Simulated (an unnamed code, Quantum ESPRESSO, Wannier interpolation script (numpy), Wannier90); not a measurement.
# MnAu: intrinsic Hall effects, part 3 of 3

Wanted: a Wannier model of MnAu with spin–orbit coupling, checked against the run, and its Hall response.

Quantum ESPRESSO and Wannier90; PBEsol, plane waves, spinors with spin–orbit coupling; Wannier interpolation.

So far. Step 2 (The state with spin–orbit coupling): The run ends ferromagnetic, in the typed pattern.

### 9. Interpolation on dense meshes

Level of this step: Wannier interpolation of PBEsol plane-wave DFT on spinors with spin-orbit coupling, PseudoDojo norm-conserving fully relativistic potentials; rigid bands, intrinsic parts; majority spin along the axis (Wannier interpolation script (numpy)).

The Berry curvature peaks sharply where spin–orbit coupling splits states near the Fermi energy, so the sum is repeated on finer meshes, and a temperature smooths the occupation step.

A script takes Wannier90's subspace and gauge as they are, with no iterations of its own, and reads the exact spin matrices. Pairs of states closer than 0.02 eV are damped in the spin and orbital sums (the key broadening serves the optics alone). Meshes are rounded to multiples of the Wannier mesh, and the results are averaged over the point group, which imposes its zeros and equalities. Vectors are given as (σ_yz, σ_zx, σ_xy). The axis is that of the majority spin, which the programs print as a positive magnetization (up less down electrons); the magnetic moment of electrons points against their spin, so papers that count along it give the other sign.

berry.in reads:

```
seed = w
model = wannier90
reduce_mesh = true
fermi_energy = 16.90462
temperature = 300
threads = 2
electrons = 18
moments = 0.000 0.000 3.979  -0.000 -0.000 0.094
meshes = 20 20 20  44 44 44  64 64 64
outer_window = 7.53 55.1
frozen_window = 7.53 19.9
broadening = 0.2
plane = -0.0 -0.5 -0.5  0 1 0  0 0 1
plane_points = 61
node_window = 0.2
node_mesh = 14
```

On the command line:

```
$ python berry.py berry.in
```

What it wrote:

```text
Wannier interpolation of Berry-phase quantities

 bands 74, functions 36, k-points 64 (4 4 4), neighbours 6
 states in the outer window: 64 to 73; frozen: 20 to 25
 subspace: Omega_I = 25.3765 A^2 [...]; least singular value of the projections 2.06e-01; [...]; share on the trial orbitals 0.9903
 total spread 44.1486 A^2
   n      centre (A)                     spread (A^2)
   1    1.5944    1.5944    1.6549     1.7625
   2    1.5944    1.5944    1.6549     1.8906
   3    1.5944    1.5944    1.6549     1.8197
   4    1.5944    1.5944    1.6549     1.9549
   5    1.5944    1.5944    1.6549     1.7921
   6    1.5944    1.5944    1.6549     1.9090
[...]
sums are averaged over 16 operations of the point group (8 with time reversal)
 Fermi level of the model for 18 electrons at 300 K: 16.9297 eV (+25 meV from the typed one)
 model ready after 6 s

 anomalous Hall conductivity at the Fermi level (S/cm)
   mesh            T = 0: yz          zx          xy    |  T: yz          zx          xy       seconds   points summed
   20   20   20          0.0         0.0      -216.9  |         0.0         0.0      -147.6       9.6      8000
   44   44   44          0.0         0.0      -199.6  |         0.0         0.0      -174.2       9.5      8064
   64   64   64          0.0         0.0      -268.1  |         0.0         0.0      -201.5      30.1     25920
 mesh 20 20 20: spin Hall z:xy x:yz y:zx      39.0     270.6    -122.7; orbital     705.2     889.8     648.5; Nernst   0.000   0.000   1.213
 mesh 44 44 44: spin Hall z:xy x:yz y:zx      68.0     215.5    -121.7; orbital     768.5     854.3     622.9; Nernst   0.000   0.000   0.545
 mesh 64 64 64: spin Hall z:xy x:yz y:zx      73.6     195.8    -113.1; orbital     710.5     843.1     616.2; Nernst   0.000   0.000   0.254
 largest part removed by the averaging on the shifted mesh 20 20 20 (noise of model and mesh): ahc 37, shc 61, ohc 90

 at the Fermi level, T = 300 K: states below 18.000, density of states 1.049 /eV a cell
 anomalous Nernst conductivity yz zx xy (A/(m K)):     0.000     0.000     0.254
 plasma energies xx yy zz (eV):    6.499    6.499    6.533
 spin moment of the model (muB):    0.000    0.000    4.174
 orbital moment about the atoms (muB):   0.0000   0.0000   0.0395
 spin Hall conductivity ((hbar/e) S/cm); rows current, columns field
   x         0.0        0.0        0.0
             0.0        0.0      195.8
             0.0      113.1        0.0
   y         0.0        0.0     -195.8
             0.0        0.0        0.0
          -113.1        0.0        0.0
   z         0.0       73.6        0.0
           -73.6        0.0        0.0
             0.0        0.0        0.0
 orbital (atom-centred) Hall conductivity ((hbar/e) S/cm); rows current, columns field
   x         0.0        0.0        0.0
             0.0        0.0      843.1
             0.0     -616.2        0.0
   y         0.0        0.0     -843.1
             0.0        0.0        0.0
           616.2        0.0        0.0
   z         0.0      710.5        0.0
          -710.5        0.0        0.0
             0.0        0.0        0.0
[...]
curvature map on 61 x 61 points: largest |Omega| x y z (A^2)        0.0       23.1       28.9

 touching points of neighbouring bands within 0.2 eV: 21 found (5 s; the search isn't exhaustive)
    k (fractional)              lower band  E-EF (eV)  Chern number
   0.3935  -0.3935   0.2218       18      -0.106       -1
  -0.3935   0.3935   0.2218       18      -0.106       -1
   0.3935   0.3935  -0.2218       18      -0.106       +1
  -0.1949  -0.3486  -0.5000       18       0.113 line or unresolved
  -0.3486  -0.1949  -0.5000       18       0.113 line or unresolved
  -0.3312   0.3312   0.3660       18      -0.036 line or unresolved
   0.3312  -0.3312   0.3660       18      -0.036 line or unresolved
   0.3432  -0.3432   0.3207       17      -0.176 line or unresolved
  -0.3432   0.3432   0.3207       17      -0.176 line or unresolved
   0.5000  -0.5000  -0.0549       19      -0.163       +1
   0.3935   0.3935   0.2218       18      -0.106       -1
   0.3312   0.3312   0.3660       18      -0.036 line or unresolved
   0.3312   0.3312  -0.3660       18      -0.036 line or unresolved
  -0.4024  -0.4138   0.0000       19       0.127 line or unresolved
  -0.5000   0.5000   0.0549       19      -0.163       -1
  -0.3312  -0.3312  -0.3660       18      -0.036 line or unresolved
  -0.3935  -0.3935  -0.2218       18      -0.106       +1
  -0.4066   0.4122   0.0000       19       0.112 line or unresolved
   0.4122  -0.4066   0.0000       19       0.112 line or unresolved
  -0.2248   0.3258  -0.5000       18       0.166 line or unresolved
   0.3258  -0.2248  -0.5000       18       0.166 line or unresolved

 done after 65 s
```

It took 65 s on 2 threads of Arm Neoverse V2, shared host; peak memory 0.35 GiB.

Counting electrons on the dense mesh moves the Fermi energy by +25 meV from the typed one; the mesh and smearing of the self-consistent run and the miss of the model all enter. All sums of the script use the moved value.

The model follows the run's bands within 1.5 eV of the Fermi energy to 12 meV r.m.s. and 82 meV at worst, inside the 50 and 400 meV that were set as limits.

On the meshes from coarse to fine the Hall conductivity along the spin axis at 300 K reads -148, -174 and -202 S/cm. The last step changes it by about 14 %, so the sum is not converged.

On the meshes from coarse to fine the spin Hall component z:xy at 300 K reads 39, 68 and 74 (hbar/e) S/cm. The last step changes it by about 8 %.

T = 300 K, mesh [64, 64, 64]. Table of anomalous Hall conductivity, xy by shift of the Fermi energy, zero at the neutral filling:

| shift of the Fermi energy (eV) | anomalous Hall conductivity, xy (S/cm) |
| --- | --- |
| -1.4 | 307 |
| -1.2 | 415 |
| -1.0 | -90.6 |
| -0.8 | -181 |
| -0.6 | -229 |
| -0.4 | -240 |
| -0.2 | -246 |
| 0.0 | -201 |
| 0.2 | -180 |
| 0.4 | -416 |
| 0.6 | -342 |
| 0.8 | -105 |
| 1.0 | 267 |
| 1.2 | 56.3 |
| 1.4 | 228 |

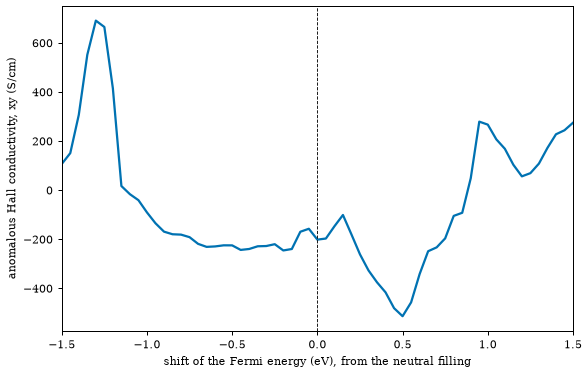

Anomalous Hall conductivity, xy against shift of the Fermi energy.

T = 300 K, mesh [64, 64, 64]. Table of spin Hall conductivity, z:xy by shift of the Fermi energy, zero at the neutral filling:

| shift of the Fermi energy (eV) | spin Hall conductivity, z:xy ((hbar/e) S/cm) |
| --- | --- |
| -1.4 | 625 |
| -1.2 | 440 |
| -1.0 | 395 |
| -0.8 | 357 |
| -0.6 | 300 |
| -0.4 | 233 |
| -0.2 | 168 |
| 0.0 | 73.6 |
| 0.2 | 159 |
| 0.4 | 258 |
| 0.6 | 124 |
| 0.8 | 6.9 |
| 1.0 | 95.7 |
| 1.2 | 21.7 |
| 1.4 | -4.90 |

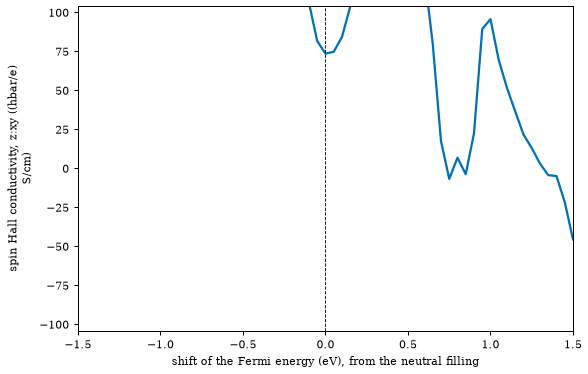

Spin Hall conductivity, z:xy, plotted against shift of the Fermi energy. Below 1 eV the curve runs off the scale.

The orbital current is built from atom-centred L of all projected shells; its size, and at times its sign, hang on that choice and on the model.

T = 300 K, mesh [64, 64, 64]. The orbital Hall conductivity, z:xy by shift of the Fermi energy, zero at the neutral filling:

| shift of the Fermi energy (eV) | orbital Hall conductivity, z:xy ((hbar/e) S/cm) |
| --- | --- |
| -1.50 | -826 |
| -1.25 | -1228 |
| -1.00 | -415 |
| -0.75 | -126 |
| -0.50 | 41.6 |
| -0.25 | 195 |
| 0.00 | 711 |
| 0.25 | 966 |
| 0.50 | 980 |
| 0.75 | 1688 |
| 1.00 | 1516 |
| 1.25 | 1360 |
| 1.50 | 1265 |

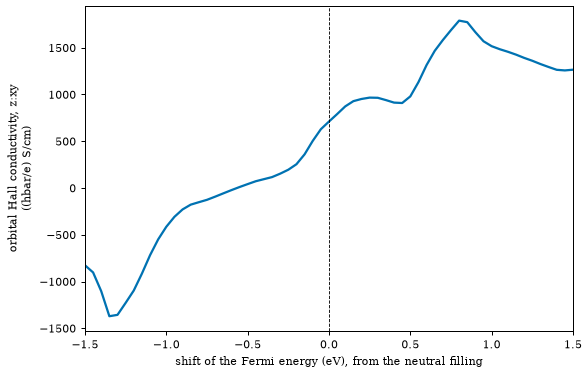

Orbital Hall conductivity, z:xy, plotted against shift of the Fermi energy.

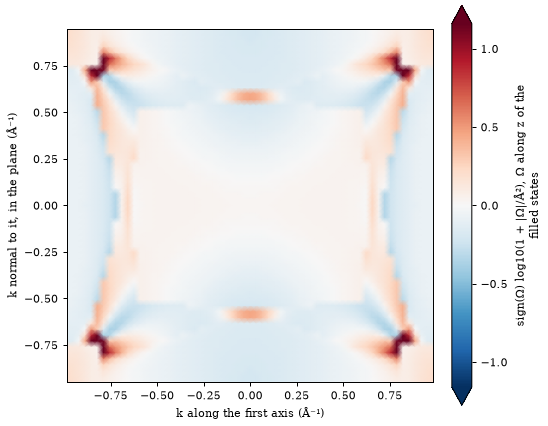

Sign(Ω) log10(1 + |Ω|/Å²), Ω along z of the filled states over k along [0.0, 1.0, 0.0] and k along [0.0, 0.0, 1.0].

Touching points found near the Fermi energy:

| k1 | k2 | k3 | lower band of the model | E - EF (eV) | Chern number (0: line or unresolved) |
| --- | --- | --- | --- | --- | --- |
| 0.3935 | -0.3935 | 0.2218 | 18 | -0.106 | -1 |
| -0.3935 | 0.3935 | 0.2218 | 18 | -0.106 | -1 |
| 0.3935 | 0.3935 | -0.2218 | 18 | -0.106 | 1 |
| -0.1949 | -0.3486 | -0.5 | 18 | 0.113 | 0 |
| -0.3486 | -0.1949 | -0.5 | 18 | 0.113 | 0 |
| -0.3312 | 0.3312 | 0.366 | 18 | -0.036 | 0 |
| 0.3312 | -0.3312 | 0.366 | 18 | -0.036 | 0 |
| 0.3432 | -0.3432 | 0.3207 | 17 | -0.176 | 0 |
| -0.3432 | 0.3432 | 0.3207 | 17 | -0.176 | 0 |
| 0.5 | -0.5 | -0.0549 | 19 | -0.163 | 1 |
| 0.3935 | 0.3935 | 0.2218 | 18 | -0.106 | -1 |
| 0.3312 | 0.3312 | 0.366 | 18 | -0.036 | 0 |
| 0.3312 | 0.3312 | -0.366 | 18 | -0.036 | 0 |
| -0.4024 | -0.4138 | 0 | 19 | 0.127 | 0 |
| -0.5 | 0.5 | 0.0549 | 19 | -0.163 | -1 |
| -0.3312 | -0.3312 | -0.366 | 18 | -0.036 | 0 |
| -0.3935 | -0.3935 | -0.2218 | 18 | -0.106 | 1 |
| -0.4066 | 0.4122 | 0 | 19 | 0.112 | 0 |
| 0.4122 | -0.4066 | 0 | 19 | 0.112 | 0 |
| -0.2248 | 0.3258 | -0.5 | 18 | 0.166 | 0 |
| 0.3258 | -0.2248 | -0.5 | 18 | 0.166 | 0 |

Lorentzian half width 0.2 eV; sound only where both levels lie in the frozen window. Interband conductivity against photon energy:

| photon energy (eV) | Re xx = Re yy (S/cm) | Re zz (S/cm) | Re xy (S/cm) | Im xy (S/cm) |
| --- | --- | --- | --- | --- |
| 0.000 | 2972 | 3046 | -232 | 0 |
| 0.500 | 3099 | 2685 | -138 | -230 |
| 1.000 | 1720 | 1580 | 44 | -121 |
| 1.500 | 1477 | 1426 | 12 | -39 |
| 2.000 | 2040 | 2037 | -18 | -71 |
| 2.500 | 2534 | 2569 | 51 | -106 |
| 3.000 | 3141 | 3055 | 78 | -58 |
| 3.500 | 3668 | 3561 | 62 | -64 |
| 4.000 | 4194 | 3972 | 197 | -162 |
| 4.500 | 5381 | 5262 | 361 | 309 |
| 5.000 | 6041 | 6394 | -37 | 304 |
| 5.500 | 5408 | 5858 | -286 | 283 |
| 6.000 | 4215 | 4386 | -357 | -79 |

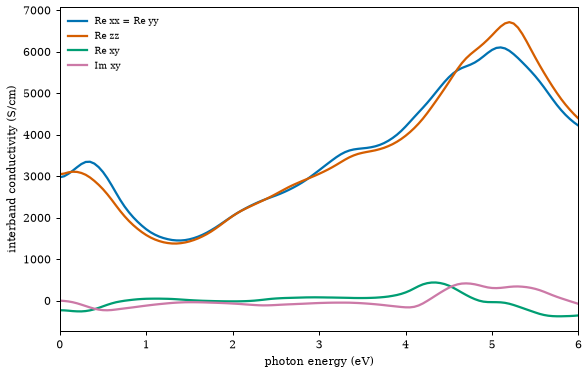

Interband conductivity against photon energy.

### 10. Spin Hall conductivity by postw90

postw90 gives one component by its own formula, as a check of size and sign.

w.win reads:

```
(the same file with)
berry = true
berry_task = shc
shc_method = qiao
berry_kmesh = 12 12 12
shc_alpha = 3
shc_beta = 1
shc_gamma = 2
kubo_adpt_smr = false
kubo_smr_fixed_en_width = 0.1
fermi_energy_min = 15.9046
fermi_energy_max = 17.9046
fermi_energy_step = 0.1
```

On the command line:

```
$ OMP_NUM_THREADS=1 mpirun -n 2 postw90.x w > shc.out
```

What it wrote:

```text
[excerpt: banners, tables of k-points and intermediate centres left out]
                                    SYSTEM
                                    ------
                              Lattice Vectors (Ang)
                    a_1     3.188725   0.000000   0.000000
                    a_2     0.000000   3.188725   0.000000
                    a_3     0.000000   0.000000   3.309863
                   Unit Cell Volume:      33.65458  (Ang^3)
                        Reciprocal-Space Vectors (Ang^-1)
                    b_1     1.970438   0.000000   0.000000
                    b_2     0.000000   1.970438   0.000000
                    b_3     0.000000   0.000000   1.898322
 *----------------------------------------------------------------------------*
 |   Site       Fractional Coordinate          Cartesian Coordinate (Ang)     |
 +----------------------------------------------------------------------------+
 | mn   1   0.50000   0.50000   0.50000   |    1.59436   1.59436   1.65493    |
 | au   1   0.00000   0.00000   0.00000   |    0.00000   0.00000   0.00000    |
 *----------------------------------------------------------------------------*
 *-------------------------------- POSTW90 -----------------------------------*
 |  Number of Wannier Functions               :                36             |
 |  Number of electrons per state             :                 1             |
 |  Scissor shift applied to conduction bands :             0.000             |
 |  Number of valence bands                   :       not defined             |
 |  Fermi energy     :      21 steps from   15.905 to   17.905 eV             |
 |  Output verbosity (1=low, 5=high)          :                 1             |
 |  Timing Level (1=low, 5=high)              :                 1             |
[... cut ...]
 +----------------------------------------------------------------------------+
 | Completeness relation is fully satisfied [Eq. (B1), PRB 56, 12847 (1997)]  |
 +----------------------------------------------------------------------------+
 |                  b_k Vectors (Ang^-1) and Weights (Ang^2)                  |
 |                  ----------------------------------------                  |
 |            No.         b_k(x)      b_k(y)      b_k(z)        w_b           |
 |            ---        --------------------------------     --------        |
 +----------------------------------------------------------------------------+
 |                           b_k Directions (Ang^-1)                          |
 |                           -----------------------                          |
 |            No.           x           y           z                         |
 |            ---        --------------------------------                     |
 +----------------------------------------------------------------------------+
 Reading restart information from file w.chk :
 written on   at 19:50:07 ... done
 Reading overlaps from w.mmn in get_AA_R
 Reading spin matrices from w.spn in get_SS_R : Created
 Reading spin matrices from w.spn in get_SHC_R : Created
 Reading overlaps from w.mmn in get_SHC_R
 Properties calculated in module  b e r r y
   * Spin Hall Conductivity
     Qiao's SHC (Phys.Rev.B 98.214402)
     Fermi energy scan
 Calculation started
 Interpolation grid: 12 12 12
 Using fixed smearing
       fixed smearing width    0.100 eV
 Output data files related to Spin Hall conductivity:
   * w-shc-fermiscan.dat
 All done: postw90 exiting
```

The job ended (2 MPI ranks).

The component asked for, y:zx, has its spin off the axis of the moments.

T = 0 K, mesh [12, 12, 12]. Table of spin Hall conductivity, y:zx by shift of the Fermi energy, zero at the Fermi energy typed for the model:

| shift of the Fermi energy (eV) | spin Hall conductivity, y:zx ((hbar/e) S/cm) |
| --- | --- |
| -1.000 | 126 |
| -0.900 | 94.3 |
| -0.800 | 46.6 |
| -0.700 | 188 |
| -0.600 | 442 |
| -0.500 | -45.9 |
| -0.400 | -282 |
| -0.300 | -474 |
| -0.200 | -520 |
| -0.100 | -285 |
| 0.000 | 86.2 |
| 0.100 | -29.6 |
| 0.200 | -115 |
| 0.300 | -356 |
| 0.400 | -186 |
| 0.500 | 94.6 |
| 0.600 | 602 |
| 0.700 | 802 |
| 0.800 | 827 |
| 0.900 | 574 |
| 1.000 | 330 |

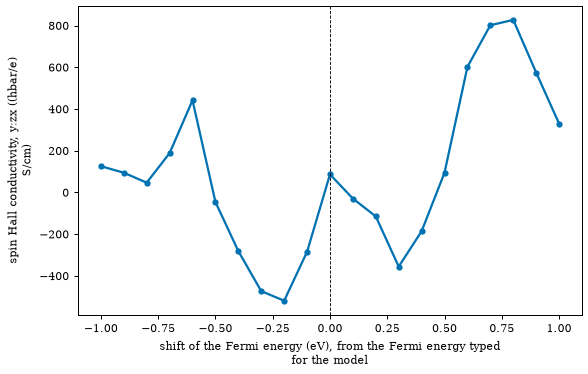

Spin Hall conductivity, y:zx, plotted against shift of the Fermi energy.

The scan is centred on the Fermi energy typed for the model. At zero temperature and on this coarse mesh it is a rough check: at zero shift it gives 86.2, and the dense sum at 300 K gave -113 for this component, at a Fermi energy moved by +25 meV. The two also damp close pairs of states differently (0.1 and 0.02 eV), which matters where spin–orbit splittings are that small.

### 11. What came out

* state: ferromagnetic
* anomalous Hall conductivity at 300 K (yz, zx, xy): 0, 0, -202 S/cm
* anomalous Nernst conductivity at 300 K: 0, 0, 0.25 A/(m K), in doubt
* spin Hall conductivity z:xy (spin:current,field) at 300 K: 74 (hbar/e) S/cm
* Wannier functions: 36, miss along the path 12 meV r.m.s. near the Fermi energy

What this shows: At 300 K the intrinsic Hall conductivity along the spin axis is -202 S/cm (in doubt, see below). The spin Hall conductivity z:xy is 74 (hbar/e) S/cm (in doubt, see below). In doubt: the Hall value (not converged in the mesh), the Nernst value (not converged in the mesh) and the spin Hall value (on the coarsest mesh the averaging over the point group removed a part that isn't small against it). A shift of the Fermi energy by ±0.1 eV moves the largest component between -202 and -147 S/cm. The curvature on the map reaches about 29 Å². The search found 7 touching points with a Chern number within 0.2 eV of the Fermi energy; their charges sum to -1, so the list is not whole. In the results only the spin Hall component with the spin along the moments is given; where spin–orbit splittings are small, it also hangs on the damping of close pairs (0.02 eV here). Only the intrinsic part is computed; wherever there are carriers, scattering adds side-jump and skew parts of either sign. The typed magnetic state was kept; it was not shown to be the lowest, and a real sample may order otherwise. The cell comes from a database of computed structures and need not be a phase that has been made.

[Logs and program files are shortened in this print: banners, set-up blocks, solver, clock and traceback lines can be left out without a mark of their own.]

[Logs are printed without paths, hosts, clocks, repeated set-up lines and the standing remarks that a program may print on its own settings, such as how far it seeks lower states.]

[Hosts, paths, dates, database ids (printed as entryN), source tags and the programs' standing remarks are cut or masked in the printed files.]

[Where a cell is said to come from a database of computed structures, the database is the Materials Project.]

[Lattice constants of own cells that a recipe calls measured were typed without a cited source.]

[This study's Quantum ESPRESSO runs used version 7.5.]
